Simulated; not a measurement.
# GaPNH+ (doublet): correlated methods under varied settings

Aim: run GaPNH+ (doublet) at one geometry under a spread of methods and options, and see what each costs and gives.

Computed with an electronic-structure code, Gaussian basis. Level: the settings change from run to run.

30 further runs of the same task are left out: 2 for a known fault of the program, 15 that didn't finish, 13 set aside as unsound or not needed. Runs told in other sessions of the task aren't counted.

## 1. The system

The geometry is a PBE0/def2-TZVP stationary point (not a proven minimum) of the parent state, kept for this charge and spin. No spin-orbit coupling is included. The filled d shell of Ga may be among the frozen orbitals whatever the setting's name suggests.

4 atoms, charge 1, spin multiplicity 2.

Atoms are counted from 1 here; the program's logs count them from 0.

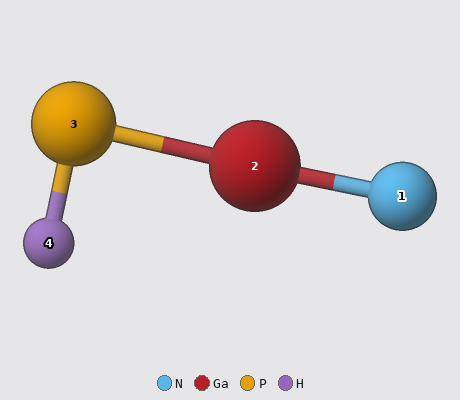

The geometry (nitrogen blue, gallium red, phosphorus amber, hydrogen purple); atoms are numbered from 1 in the order of the file.

## 2. CASCI(3,3)/STO-3G

in.yaml reads:

```yaml
crystal:
  periodic: [false, false, false]
  atoms:
    - {symbol: N, position_ang: [0.000000, 0.026072, 2.146840]}
    - {symbol: Ga, position_ang: [0.000000, 0.007473, 0.387461]}
    - {symbol: P, position_ang: [0.000000, -0.072718, -1.784262]}
    - {symbol: H, position_ang: [0.000000, 1.355358, -1.805429]}
basis:
  gaussian: {orbitals: STO-3G}
total_charge: 1
magnetization: {spin_polarized: false, initial_magnetization: 1}
correlation: {active_space: {window: {electrons: 3, orbitals: 3}, fixed_orbitals: true, states: [{multiplicity: 2, weights: [1, 1, 1]}, {multiplicity: 4, weights: [1]}], root: 0}}
output: {forces: true}
```

Launch:

```sh
$ dft run in.yaml --threads 1 --pin off --events-out ev --progress --plain --max-ram 2393MiB
```

Log:

```text
Functional definition: HF
  name "HF"
  cite "Fock, Z. Phys. 61, 126 (1930) doi:10.1007/BF01340294"
  parent pbe
  exchange = exact_x
  correlation = 0
488 factors; integrals over basis functions are off by at most 3.5e-8 eV
mean field evaluation 1: about -62327.3313 eV, gradient 9.3e1 eV
mean field evaluation 2: about -62327.3600 eV, gradient 9.3e1 eV
mean field evaluation 4: about -62356.0817 eV, gradient 3.0e1 eV
mean field evaluation 8: about -62362.7342 eV, gradient 7.0e-1 eV
mean field evaluation 16: about -62362.7361 eV, gradient 2.1e-6 eV
mean field evaluation 32: about -62364.5150 eV, gradient 2.6e-6 eV
mean field evaluation 64: about -62364.4836 eV, gradient 2.8e-6 eV
mean field evaluation 96: about -62362.6597 eV, gradient 2.0e-5 eV
mean field evaluation 128: about -62364.5149 eV, gradient 5.8e-3 eV
mean field evaluation 160: about -62362.6987 eV, gradient 2.6e-1 eV
mean field evaluation 192: about -62355.7466 eV, gradient 1.6e1 eV
mean field evaluation 224: about -62362.9664 eV, gradient 1.4e0 eV
mean field -62364.51495113 eV, -2291.8536522676 hartree, gradient 2.6e-6 eV, S^2 0.750000; 19 other end points of the search recorded, 0 dependent functions left out
reference -62364.51495113 eV, -2291.8536522676 hartree; 27, 26 occupied and 6, 7 virtual orbitals, 488 factors
state -62365.25926125 eV, -2291.8810051600 hartree
state -62363.47805212 eV, -2291.8155469318 hartree
state -62359.72428341 eV, -2291.6775984761 hartree
state -62363.63625569 eV, -2291.8213608056 hartree
the calculation of the forces begins
Total energy: -62365.25926125 eV, -2291.8810051600 hartree
Atom 0 at     0.000000     0.026072     2.146840 Å, force    -0.000000    -0.058098    -0.622715 eV/Å
Atom 1 at     0.000000     0.007473     0.387461 Å, force     0.000000     0.052941     1.940317 eV/Å
Atom 2 at     0.000000    -0.072718    -1.784262 Å, force    -0.000000     0.848164    -1.184801 eV/Å
Atom 3 at     0.000000     1.355358    -1.805429 Å, force     0.000000    -0.843007    -0.132801 eV/Å
Dipole moment:     0.000000     0.140876    -0.524596 e Å
```

Run time: 6 s. Hardware: 1 thread of Arm Neoverse V1, shared host.

From the report: 5 determinants; active occupations (of the averaged states) 1.25, 1.17, 0.58.

## 3. CCSD on UHF/6-31G

in.yaml reads:

```yaml
crystal:
  periodic: [false, false, false]
  atoms:
    - {symbol: N, position_ang: [0.000000, 0.026072, 2.146840]}
    - {symbol: Ga, position_ang: [0.000000, 0.007473, 0.387461]}
    - {symbol: P, position_ang: [0.000000, -0.072718, -1.784262]}
    - {symbol: H, position_ang: [0.000000, 1.355358, -1.805429]}
basis:
  gaussian: {orbitals: 6-31G}
total_charge: 1
magnetization: {spin_polarized: true, initial_magnetization: 1}
correlation: {method: ccsd, electrons: outside_noble_gas}
```

Same command.

Log:

```text
Functional definition: HF
  name "HF"
  cite "Fock, Z. Phys. 61, 126 (1930) doi:10.1007/BF01340294"
  parent pbe
  exchange = exact_x
  correlation = 0
557 factors; integrals over basis functions are off by at most 2.5e-4 eV
mean field evaluation 1: about -63048.3037 eV, gradient 6.2e1 eV
mean field evaluation 2: about -63048.3745 eV, gradient 6.2e1 eV
mean field evaluation 4: about -63065.0319 eV, gradient 3.4e1 eV
mean field evaluation 8: about -63079.8698 eV, gradient 8.5e0 eV
mean field evaluation 16: about -63082.9908 eV, gradient 9.3e-2 eV
mean field evaluation 32: about -63082.9882 eV, gradient 2.5e-1 eV
mean field evaluation 64: about -63081.8555 eV, gradient 5.2e0 eV
mean field evaluation 96: about -63073.6768 eV, gradient 1.8e1 eV
mean field evaluation 128: about -63081.9727 eV, gradient 4.3e-2 eV
mean field evaluation 160: about -63082.2902 eV, gradient 3.2e0 eV
mean field evaluation 192: about -63081.9625 eV, gradient 3.4e-1 eV
mean field evaluation 224: about -63081.9219 eV, gradient 1.9e0 eV
mean field evaluation 256: about -63081.9728 eV, gradient 6.3e-3 eV
mean field evaluation 288: about -63082.0231 eV, gradient 3.2e-2 eV
mean field evaluation 320: about -63081.9725 eV, gradient 4.9e-2 eV
mean field evaluation 352: about -63081.9707 eV, gradient 1.0e0 eV
mean field evaluation 384: about -63081.9728 eV, gradient 2.0e-3 eV
mean field evaluation 416: about -63081.0869 eV, gradient 4.5e-2 eV
mean field evaluation 448: about -63080.9064 eV, gradient 8.6e-1 eV
mean field evaluation 480: about -63081.8232 eV, gradient 2.3e-1 eV
mean field evaluation 512: about -63081.7552 eV, gradient 4.7e-1 eV
mean field evaluation 544: about -63080.3580 eV, gradient 2.3e-1 eV
mean field evaluation 576: about -63079.3021 eV, gradient 4.1e-3 eV
mean field evaluation 608: about -63078.5277 eV, gradient 1.3e-3 eV
mean field evaluation 640: about -63082.9740 eV, gradient 4.0e-1 eV
mean field evaluation 672: about -63081.9728 eV, gradient 2.0e-3 eV
mean field evaluation 704: about -63080.3698 eV, gradient 3.4e-2 eV
mean field evaluation 736: about -63079.7821 eV, gradient 9.2e0 eV
mean field evaluation 768: about -63080.0560 eV, gradient 4.1e-2 eV
mean field evaluation 800: about -63080.1644 eV, gradient 9.7e-4 eV
mean field evaluation 832: about -63078.2608 eV, gradient 2.6e-2 eV
mean field evaluation 864: about -63078.2724 eV, gradient 2.0e-3 eV
mean field evaluation 896: about -63077.1887 eV, gradient 1.1e-1 eV
mean field evaluation 928: about -63077.1173 eV, gradient 1.3e-1 eV
mean field evaluation 960: about -63077.5946 eV, gradient 3.3e-3 eV
mean field evaluation 992: about -63076.9337 eV, gradient 5.7e-2 eV
mean field evaluation 1024: about -63077.2132 eV, gradient 1.2e-2 eV
mean field evaluation 1056: about -63079.8184 eV, gradient 2.2e-1 eV
mean field evaluation 1088: about -63075.8843 eV, gradient 1.8e1 eV
mean field evaluation 1120: about -63082.9909 eV, gradient 3.0e-3 eV
mean field evaluation 1152: about -63080.9490 eV, gradient 2.4e-1 eV
mean field evaluation 1184: about -63082.9908 eV, gradient 3.0e-2 eV
mean field evaluation 1216: about -63078.8203 eV, gradient 3.3e-1 eV
mean field evaluation 1248: about -63080.3699 eV, gradient 2.0e-3 eV
mean field evaluation 1280: about -63080.0884 eV, gradient 2.4e0 eV
mean field evaluation 1312: about -63080.1642 eV, gradient 3.5e-2 eV
mean field evaluation 1344: about -63077.9038 eV, gradient 1.5e0 eV
mean field evaluation 1376: about -63081.6658 eV, gradient 4.3e-1 eV
mean field -63082.99090459 eV, -2318.2571565565 hartree, gradient 2.5e-6 eV, S^2 1.785390; 24 other end points of the search recorded, 0 dependent functions left out
determinant -63082.99090459 eV, -2318.2571565565 hartree, with singles and doubles -63087.07293898 eV, -2318.4071685537 hartree
determinant -63082.02318243 eV, -2318.2215934234 hartree, with singles and doubles -63086.42670844 eV, -2318.3834200194 hartree
determinant -63081.97276257 eV, -2318.2197405275 hartree, with singles and doubles -63086.30945183 eV, -2318.3791109186 hartree
determinant -63081.81765403 eV, -2318.2140403939 hartree, with singles and doubles -63086.06998092 eV, -2318.3703105247 hartree
determinant -63081.77277306 eV, -2318.2123910488 hartree, with singles and doubles -63086.00581206 eV, -2318.3679523628 hartree
determinant -63081.08751239 eV, -2318.1872081836 hartree, with singles and doubles -63085.53087859 eV, -2318.3504988794 hartree
determinant -63080.95341758 eV, -2318.1822802900 hartree, with singles and doubles -63085.22464888 eV, -2318.3392451453 hartree
determinant -63080.36986025 eV, -2318.1608349538 hartree, with singles and doubles -63085.17627758 eV, -2318.3374675327 hartree
determinant -63080.36127859 eV, -2318.1605195835 hartree, with singles and doubles -63085.13957657 eV, -2318.3361187955 hartree
determinant -63080.16440237 eV, -2318.1532845161 hartree, with singles and doubles -63085.09928223 eV, -2318.3346380058 hartree
determinant -63080.05609138 eV, -2318.1493041607 hartree, with singles and doubles -63084.70513389 eV, -2318.3201533215 hartree
determinant -63079.82293944 eV, -2318.1407359848 hartree, with singles and doubles -63084.66090294 eV, -2318.3185278641 hartree
20 core orbitals not correlated: weight in the atoms' cores, before any rotation towards them, 0.815 or more for the frozen orbitals, at most 0.175 for the correlated occupied ones
reference -63082.99090459 eV, -2318.2571565565 hartree; 7, 6 occupied and 26, 27 virtual orbitals, 557 factors
second order -3.28275403 eV of doubles, -0.00000000 eV of singles
cycle   1  -4.08370278 eV  change   -6.8e-2 eV  update   1.8e-2
cycle   2  -4.09290236 eV  change   -9.2e-3 eV  update   6.3e-3
cycle   3  -4.09553670 eV  change   -2.6e-3 eV  update   3.9e-3
cycle   4  -4.09818963 eV  change   -2.7e-3 eV  update   2.7e-3
cycle   5  -4.09997606 eV  change   -1.8e-3 eV  update   2.2e-3
cycle   6  -4.10173114 eV  change   -1.8e-3 eV  update   1.7e-3
cycle   7  -4.10244527 eV  change   -7.1e-4 eV  update   1.3e-3
cycle   8  -4.10258888 eV  change   -1.4e-4 eV  update   9.6e-4
cycle   9  -4.10265908 eV  change   -7.0e-5 eV  update   6.6e-4
cycle  10  -4.10280414 eV  change   -1.5e-4 eV  update   4.4e-4
cycle  11  -4.10288969 eV  change   -8.6e-5 eV  update   3.1e-4
cycle  12  -4.10299575 eV  change   -1.1e-4 eV  update   2.3e-4
cycle  13  -4.10301452 eV  change   -1.9e-5 eV  update   1.8e-4
cycle  14  -4.10306676 eV  change   -5.2e-5 eV  update   1.1e-4
cycle  15  -4.10307599 eV  change   -9.2e-6 eV  update   7.1e-5
cycle  16  -4.10308351 eV  change   -7.5e-6 eV  update   5.2e-5
cycle  17  -4.10307731 eV  change    6.2e-6 eV  update   4.1e-5
cycle  18  -4.10307095 eV  change    6.4e-6 eV  update   3.1e-5
cycle  19  -4.10306757 eV  change    3.4e-6 eV  update   2.1e-5
cycle  20  -4.10306977 eV  change   -2.2e-6 eV  update   1.5e-5
Total energy: -63087.09397436 eV, -2318.4079415895 hartree
```

Run time: 23 s. Hardware: 1 thread of Arm Neoverse V1, shared host.

From the report: ⟨S²⟩ of the determinant 1.785 (pure doublet: 0.75); correlation -4.1031 eV; T1 0.031; largest double amplitude 0.04. The determinant of CCSD (⟨S²⟩ 1.79) is far from a pure spin state, so its energy mixes those of several spin states; that is harmless only where they are near-degenerate.

## 4. MRCISD+Q(relaxed)(3,4)/STO-3G

in.yaml, as its differences from that of step 3:

```diff
@@ -8,5 +8,6 @@
 basis:
-  gaussian: {orbitals: 6-31G}
+  gaussian: {orbitals: STO-3G}
 total_charge: 1
-magnetization: {spin_polarized: true, initial_magnetization: 1}
-correlation: {method: ccsd, electrons: outside_noble_gas}
+magnetization: {spin_polarized: false, initial_magnetization: 1}
+correlation: {method: fic_mrcisd_q_relaxed, electrons: valence, active_space: {window: {electrons: 3, orbitals: 4}}}
+scf: {lower_state_search: full}
```

Launched as before.

Log:

```text
Functional definition: HF
  name "HF"
  cite "Fock, Z. Phys. 61, 126 (1930) doi:10.1007/BF01340294"
  parent pbe
  exchange = exact_x
  correlation = 0
353 factors; integrals over basis functions are off by at most 3.6e-5 eV
mean field evaluation 1: about -62327.3301 eV, gradient 9.3e1 eV
mean field evaluation 2: about -62327.3573 eV, gradient 9.3e1 eV
mean field evaluation 4: about -62356.0801 eV, gradient 3.0e1 eV
mean field evaluation 8: about -62362.7333 eV, gradient 7.0e-1 eV
mean field evaluation 16: about -62362.7360 eV, gradient 2.0e-6 eV
mean field evaluation 32: about -62364.5149 eV, gradient 2.7e-6 eV
mean field evaluation 64: about -62364.4835 eV, gradient 2.8e-6 eV
mean field evaluation 96: about -62362.6596 eV, gradient 1.7e-6 eV
mean field evaluation 128: about -62364.5149 eV, gradient 1.1e-2 eV
mean field evaluation 160: about -62362.6980 eV, gradient 2.5e-1 eV
mean field evaluation 192: about -62355.7460 eV, gradient 1.6e1 eV
mean field evaluation 224: about -62362.9656 eV, gradient 1.4e0 eV
mean field evaluation 256: about -62303.7585 eV, gradient 5.5e1 eV
mean field evaluation 288: about -62362.4237 eV, gradient 8.4e0 eV
mean field evaluation 320: about -62289.2806 eV, gradient 8.9e1 eV
mean field evaluation 352: about -62361.5529 eV, gradient 1.2e1 eV
mean field evaluation 384: about -62344.0963 eV, gradient 6.0e1 eV
mean field evaluation 416: about -62362.7397 eV, gradient 6.7e-2 eV
mean field -62364.51486274 eV, -2291.8536490191 hartree, gradient 2.7e-6 eV, S^2 0.750000; 28 other end points of the search recorded, 0 dependent functions left out
reference -62364.51486274 eV, -2291.8536490191 hartree; 27, 26 occupied and 6, 7 virtual orbitals, 353 factors
state -62365.49349318 eV, -2291.8896130246 hartree
contracted CI cycle   1: correlation 0.00000000 eV, 0.0000000000 hartree, residual 1.08e1 eV
contracted CI cycle   2: correlation -3.04173177 eV, -0.1117815807 hartree, residual 3.56e0 eV
contracted CI cycle   3: correlation -3.56989336 eV, -0.1311911610 hartree, residual 2.08e0 eV
contracted CI cycle   4: correlation -3.70620657 eV, -0.1362005793 hartree, residual 1.18e0 eV
contracted CI cycle   5: correlation -3.75440776 eV, -0.1379719405 hartree, residual 7.04e-1 eV
contracted CI cycle   6: correlation -3.77219658 eV, -0.1386256676 hartree, residual 4.62e-1 eV
contracted CI cycle   7: correlation -3.78126591 eV, -0.1389589590 hartree, residual 3.43e-1 eV
contracted CI cycle   8: correlation -3.78587423 eV, -0.1391283119 hartree, residual 2.43e-1 eV
contracted CI cycle   9: correlation -3.78845407 eV, -0.1392231191 hartree, residual 1.54e-1 eV
contracted CI cycle  10: correlation -3.78919012 eV, -0.1392501684 hartree, residual 7.07e-2 eV
contracted CI cycle  11: correlation -3.78935808 eV, -0.1392563410 hartree, residual 3.47e-2 eV
contracted CI cycle  12: correlation -3.78939752 eV, -0.1392577903 hartree, residual 1.68e-2 eV
contracted CI cycle  13: correlation -3.78940754 eV, -0.1392581585 hartree, residual 8.98e-3 eV
contracted CI cycle  14: correlation -3.78941012 eV, -0.1392582535 hartree, residual 4.87e-3 eV
contracted CI cycle  15: correlation -3.78941086 eV, -0.1392582805 hartree, residual 2.87e-3 eV
contracted CI cycle  16: correlation -3.78941111 eV, -0.1392582896 hartree, residual 1.70e-3 eV
state -62365.49349318 eV, -2291.8896130246 hartree; corrected -62370.12383240 eV, -2292.0597748525 hartree
state -62365.48409120 eV, -2291.8892675081 hartree
contracted CI cycle   1: correlation 0.00000000 eV, 0.0000000000 hartree, residual 1.17e1 eV
contracted CI cycle   2: correlation -3.56120238 eV, -0.1308717738 hartree, residual 3.92e0 eV
contracted CI cycle   3: correlation -4.21980218 eV, -0.1550748697 hartree, residual 2.05e0 eV
contracted CI cycle   4: correlation -4.34944374 eV, -0.1598391091 hartree, residual 1.24e0 eV
contracted CI cycle   5: correlation -4.40969445 eV, -0.1620532819 hartree, residual 7.44e-1 eV
contracted CI cycle   6: correlation -4.42759243 eV, -0.1627110208 hartree, residual 3.84e-1 eV
contracted CI cycle   7: correlation -4.43261465 eV, -0.1628955837 hartree, residual 1.85e-1 eV
contracted CI cycle   8: correlation -4.43367222 eV, -0.1629344490 hartree, residual 9.33e-2 eV
contracted CI cycle   9: correlation -4.43399071 eV, -0.1629461533 hartree, residual 4.21e-2 eV
contracted CI cycle  10: correlation -4.43406002 eV, -0.1629487004 hartree, residual 2.39e-2 eV
contracted CI cycle  11: correlation -4.43408069 eV, -0.1629494597 hartree, residual 1.52e-2 eV
contracted CI cycle  12: correlation -4.43408795 eV, -0.1629497267 hartree, residual 1.09e-2 eV
contracted CI cycle  13: correlation -4.43409176 eV, -0.1629498666 hartree, residual 7.59e-3 eV
contracted CI cycle  14: correlation -4.43409420 eV, -0.1629499563 hartree, residual 5.50e-3 eV
contracted CI cycle  15: correlation -4.43409565 eV, -0.1629500096 hartree, residual 4.31e-3 eV
contracted CI cycle  16: correlation -4.43409646 eV, -0.1629500395 hartree, residual 2.74e-3 eV
contracted CI cycle  17: correlation -4.43409681 eV, -0.1629500523 hartree, residual 2.08e-3 eV
contracted CI cycle  18: correlation -4.43409700 eV, -0.1629500593 hartree, residual 1.70e-3 eV
state -62365.48409120 eV, -2291.8892675081 hartree; corrected -62370.90501434 eV, -2292.0884827592 hartree
state -62365.48409120 eV, -2291.8892675081 hartree; corrected -62370.90501434 eV, -2292.0884827592 hartree
state -62365.38568398 eV, -2291.8856511095 hartree
contracted CI cycle   1: correlation -0.00000000 eV, -0.0000000000 hartree, residual 1.21e1 eV
contracted CI cycle   2: correlation -3.91256294 eV, -0.1437840361 hartree, residual 3.83e0 eV
contracted CI cycle   3: correlation -4.46358432 eV, -0.1640336984 hartree, residual 1.75e0 eV
contracted CI cycle   4: correlation -4.59135193 eV, -0.1687290713 hartree, residual 9.34e-1 eV
contracted CI cycle   5: correlation -4.62419451 eV, -0.1699360140 hartree, residual 6.15e-1 eV
contracted CI cycle   6: correlation -4.63630521 eV, -0.1703810739 hartree, residual 4.79e-1 eV
contracted CI cycle   7: correlation -4.64464740 eV, -0.1706876435 hartree, residual 3.39e-1 eV
contracted CI cycle   8: correlation -4.64932198 eV, -0.1708594312 hartree, residual 2.41e-1 eV
contracted CI cycle   9: correlation -4.65139606 eV, -0.1709356522 hartree, residual 1.51e-1 eV
contracted CI cycle  10: correlation -4.65227100 eV, -0.1709678058 hartree, residual 9.85e-2 eV
contracted CI cycle  11: correlation -4.65267932 eV, -0.1709828112 hartree, residual 6.76e-2 eV
contracted CI cycle  12: correlation -4.65286768 eV, -0.1709897335 hartree, residual 4.24e-2 eV
contracted CI cycle  13: correlation -4.65293865 eV, -0.1709923416 hartree, residual 2.88e-2 eV
contracted CI cycle  14: correlation -4.65296826 eV, -0.1709934297 hartree, residual 2.19e-2 eV
contracted CI cycle  15: correlation -4.65298504 eV, -0.1709940462 hartree, residual 1.83e-2 eV
contracted CI cycle  16: correlation -4.65299752 eV, -0.1709945048 hartree, residual 1.36e-2 eV
contracted CI cycle  17: correlation -4.65300493 eV, -0.1709947774 hartree, residual 8.09e-3 eV
contracted CI cycle  18: correlation -4.65300726 eV, -0.1709948628 hartree, residual 4.49e-3 eV
contracted CI cycle  19: correlation -4.65300795 eV, -0.1709948883 hartree, residual 2.51e-3 eV
contracted CI cycle  20: correlation -4.65300819 eV, -0.1709948969 hartree, residual 1.45e-3 eV
contracted CI cycle  21: correlation -4.65300826 eV, -0.1709948995 hartree, residual 1.05e-3 eV
contracted CI cycle  22: correlation -4.65300829 eV, -0.1709949009 hartree, residual 7.35e-4 eV
state -62365.38568398 eV, -2291.8856511095 hartree; corrected -62371.15756371 eV, -2292.0977637773 hartree
state -62365.38568398 eV, -2291.8856511095 hartree; corrected -62371.15756371 eV, -2292.0977637773 hartree
the orbitals are reached from a further start. From the first start the search ends at -62365.48100647 eV, -2291.8891541465 hartree
WARN: the results are in doubt because another end's mean lies 0.108 eV lower, and its corrected mean 1.034 eV higher
Total energy: -62371.15756371 eV, -2292.0977637773 hartree
In doubt: another end's mean lies 0.108 eV lower, and its corrected mean 1.034 eV higher
```

Wall time 22 s (1 thread of Arm Neoverse V1, shared host).

From the report: 24 determinants; active occupations 1.23, 1.00, 0.77, 0.00. The program marks this result as in doubt; its last lines say why.

[end of part 1 of 2]
